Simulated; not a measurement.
HF: geometry relaxation

HF, computed with RKS PBE0-D4/def2-TZVP.

Figures and captions count atoms from 1; the log counts them from 0 in places.

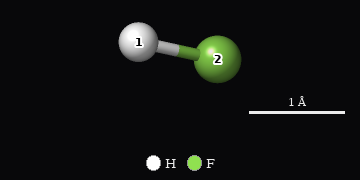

Fig. 1: The starting structure (ball-and-stick view, seen at a tilt; atoms are numbered from 1 in the order of the input).

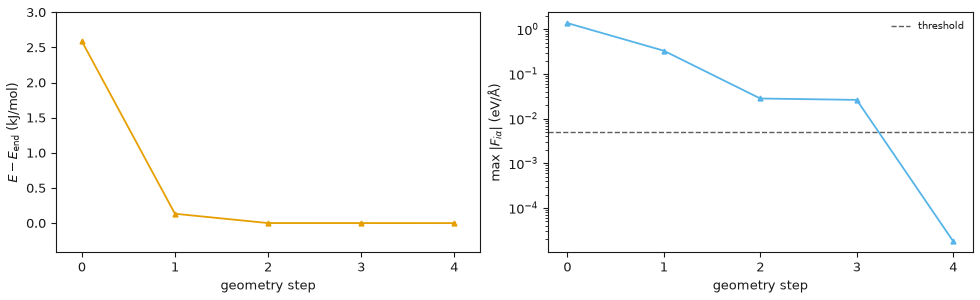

Fig. 2: Progress of the relaxation, step by step (the first geometry is step 0 here and step 1 in the log).

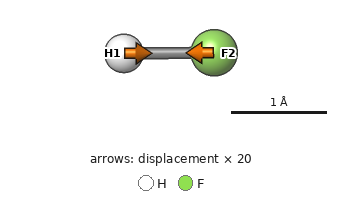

Fig. 3: The starting structure with the displacements as orange arrows, magnified 20 times (ball-and-stick view, seen at a tilt). The two geometries are laid on each other by the best rigid fit. Over 4 geometry steps the energy falls by 2.59 kJ/mol. The largest force component goes from 1.4 to under 0.0001 eV/Å. The largest moves after the best rigid fit, 0.015 Å, are those of H1 and F2. By element the largest moves are H 0.015 Å, F 0.015 Å. Distances before and after: H1–F2 0.951 → 0.920 Å. (Atoms are counted from 1 in the order of the input.)

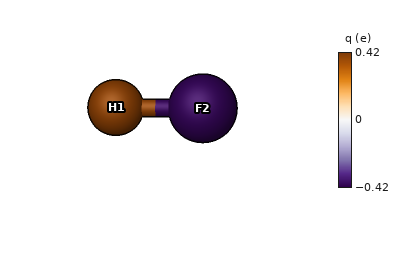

Fig. 4: Mulliken charges, as the colour of each atom (ball-and-stick view, seen on its broad side; atoms are numbered from 1 in the order of the input). By element: H +0.40 and F −0.40 e.

The input that produced these results follows, with the program's output.

## Input
```yaml
crystal:
  periodic: [false, false, false]
  atoms:
    - {symbol: H, position_ang: [-0.719700, 1.035531, 0.036196]}
    - {symbol: F, position_ang: [-1.259349, 1.817824, 0.067636]}
basis:
  gaussian: {orbitals: def2-TZVP}
hamiltonian: {xc: pbe0, dispersion: d4}
relax: {f_tol: 0.005, max_steps: 200}
```

Launched with:
```bash
dft run in.yaml --threads 2 --pin off --events-out ev --progress --plain --max-ram 4352MiB
```

## What the program printed
```
Functional definition: PBE0
  name "PBE0"
  cite "Adamo & Barone, J. Chem. Phys. 110, 6158 (1999) doi:10.1063/1.478522"
  cite "Perdew, Burke & Ernzerhof, Phys. Rev. Lett. 77, 3865 (1996) doi:10.1103/PhysRevLett.77.3865"
  parent pbe
  parameter a = 0.25
  parameter kappa = 0.804
  parameter beta = 0.06672455060314922
  exchange = (1 - a)*pbe_x(kappa = kappa, mu = beta*pi^2/3) + a*exact_x
  correlation = pbe_c(beta = beta)
200 factors; their error is unknown
mean field evaluation 1: about -2730.3888 eV, gradient 3.1e1 eV
mean field evaluation 2: about -2729.0060 eV, gradient 4.6e1 eV
mean field evaluation 4: about -2731.7622 eV, gradient 1.4e-1 eV
mean field evaluation 8: about -2731.7749 eV, gradient 1.1e-2 eV
mean field -2731.77487315 eV, -100.3908749248 hartree, gradient 6.8e-6 eV, S^2 0.000000; 0 other end points of the search recorded, 0 dependent functions left out
the calculation of the forces begins
reference -2731.77488202 eV, -100.3908752507 hartree; 5, 5 occupied and 32, 32 virtual orbitals, 200 factors
relax step   1: F+E_penalty+E_count = -2731.77639653 eV  Δ(F+E_penalty+E_count) = +0.000e0 eV  max|allowed force component| = 1.379e0 eV/Å  Δτ_max = 0.0000 Å  (21 SCF iters, accepted)
these checks for a lower state are left out or cut short: starts, cluster_reference, orbital_swaps, neighbouring_geometries, increment
200 factors; their error is unknown
mean field evaluation 16: about -2731.7876 eV, gradient 6.3e-3 eV
mean field -2731.80031412 eV, -100.3918098633 hartree, gradient 2.5e-5 eV, S^2 0.000000; 0 other end points of the search recorded, 0 dependent functions left out
the calculation of the forces begins
reference -2731.80032266 eV, -100.3918101770 hartree; 5, 5 occupied and 32, 32 virtual orbitals, 200 factors
relax step   2: F+E_penalty+E_count = -2731.80182965 eV  Δ(F+E_penalty+E_count) = -2.543e-2 eV  max|allowed force component| = 3.317e-1 eV/Å  Δτ_max = 0.0120 Å  (24 SCF iters, accepted)
these checks for a lower state are left out or cut short: starts, cluster_reference, orbital_swaps, neighbouring_geometries, increment
200 factors; their error is unknown
mean field -2731.80169045 eV, -100.3918604422 hartree, gradient 2.5e-5 eV, S^2 0.000000; 0 other end points of the search recorded, 0 dependent functions left out
the calculation of the forces begins
reference -2731.80169887 eV, -100.3918607519 hartree; 5, 5 occupied and 32, 32 virtual orbitals, 200 factors
relax step   3: F+E_penalty+E_count = -2731.80320355 eV  Δ(F+E_penalty+E_count) = -1.374e-3 eV  max|allowed force component| = 2.828e-2 eV/Å  Δτ_max = 0.0037 Å  (25 SCF iters, accepted)
these checks for a lower state are left out or cut short: starts, cluster_reference, orbital_swaps, neighbouring_geometries, increment
200 factors; their error is unknown
mean field evaluation 32: about -2731.7890 eV, gradient 2.6e-5 eV
mean field -2731.80169134 eV, -100.3918604750 hartree, gradient 2.5e-5 eV, S^2 0.000000; 0 other end points of the search recorded, 0 dependent functions left out
the calculation of the forces begins
reference -2731.80169978 eV, -100.3918607854 hartree; 5, 5 occupied and 32, 32 virtual orbitals, 200 factors
relax step   4: F+E_penalty+E_count = -2731.80320481 eV  Δ(F+E_penalty+E_count) = -1.252e-6 eV  max|allowed force component| = 2.633e-2 eV/Å  Δτ_max = 0.0005 Å  (25 SCF iters, accepted)
these checks for a lower state are left out or cut short: starts, cluster_reference, orbital_swaps, neighbouring_geometries, increment
200 factors; their error is unknown
mean field -2731.80169997 eV, -100.3918607921 hartree, gradient 2.5e-5 eV, S^2 0.000000; 0 other end points of the search recorded, 0 dependent functions left out
the calculation of the forces begins
reference -2731.80170840 eV, -100.3918611022 hartree; 5, 5 occupied and 32, 32 virtual orbitals, 200 factors
relax step   5: F+E_penalty+E_count = -2731.80321326 eV  Δ(F+E_penalty+E_count) = -8.455e-6 eV  max|allowed force component| = 1.765e-5 eV/Å  Δτ_max = 0.0003 Å  (24 SCF iters, accepted)
200 factors; their error is unknown
mean field evaluation 64: about -2731.8017 eV, gradient 1.7e-4 eV
mean field -2731.80169997 eV, -100.3918607921 hartree, gradient 2.5e-5 eV, S^2 0.000000; 1 other end points of the search recorded, 0 dependent functions left out
the calculation of the forces begins
reference -2731.80170840 eV, -100.3918611022 hartree; 5, 5 occupied and 32, 32 virtual orbitals, 200 factors
Total energy: -2731.80322170 eV, -100.3919167147 hartree
Atom 0 at    -0.728450     1.048215     0.036706 Å, force    -0.000012     0.000018     0.000001 eV/Å
Atom 1 at    -1.250599     1.805140     0.067126 Å, force     0.000012    -0.000018    -0.000001 eV/Å
Dipole moment:     0.227476    -0.329756    -0.013253 e Å
```

## Trajectory as extended XYZ (Å, eV, eV/Å), 5 frames, from step=1 to step=5
```
2
Properties=species:S:1:pos:R:3:forces:R:3 step=1 energy=-2731.77640
H    -0.7197    1.0355    0.0362   -0.9513   1.3790   0.0554
F    -1.2593    1.8178    0.0676    0.9513  -1.3790  -0.0554
2
Properties=species:S:1:pos:R:3:forces:R:3 step=2 energy=-2731.80183
H    -0.7265    1.0454    0.0366   -0.2288   0.3317   0.0133
F    -1.2525    1.8079    0.0672    0.2288  -0.3317  -0.0133
2
Properties=species:S:1:pos:R:3:forces:R:3 step=3 energy=-2731.80320
H    -0.7286    1.0484    0.0367    0.0195  -0.0283  -0.0011
F    -1.2504    1.8049    0.0671   -0.0195   0.0283   0.0011
2
Properties=species:S:1:pos:R:3:forces:R:3 step=4 energy=-2731.80321
H    -0.7283    1.0480    0.0367   -0.0182   0.0263   0.0011
F    -1.2507    1.8054    0.0671    0.0182  -0.0263  -0.0011
2
Properties=species:S:1:pos:R:3:forces:R:3 step=5 energy=-2731.80321
H    -0.7285    1.0482    0.0367    0.0000   0.0000   0.0000
F    -1.2506    1.8051    0.0671    0.0000   0.0000   0.0000
```

## Results in brief

- outcome: converged
- total energy: −2731.8032 eV
- mean-field energy: −2731.8017 eV
- dispersion energy: −0.0015 eV
- SCF solution under orbital rotations: stable
- largest force (length of the vector) at the end: under 0.001 eV/Å
- dipole moment: 1.93 D
- hardware: 2 threads of Arm Neoverse V1, 23 GiB of memory available, shared host
- wall time: 0.85 s (CPU time 1.4 s)
- peak memory: 0.37 GiB
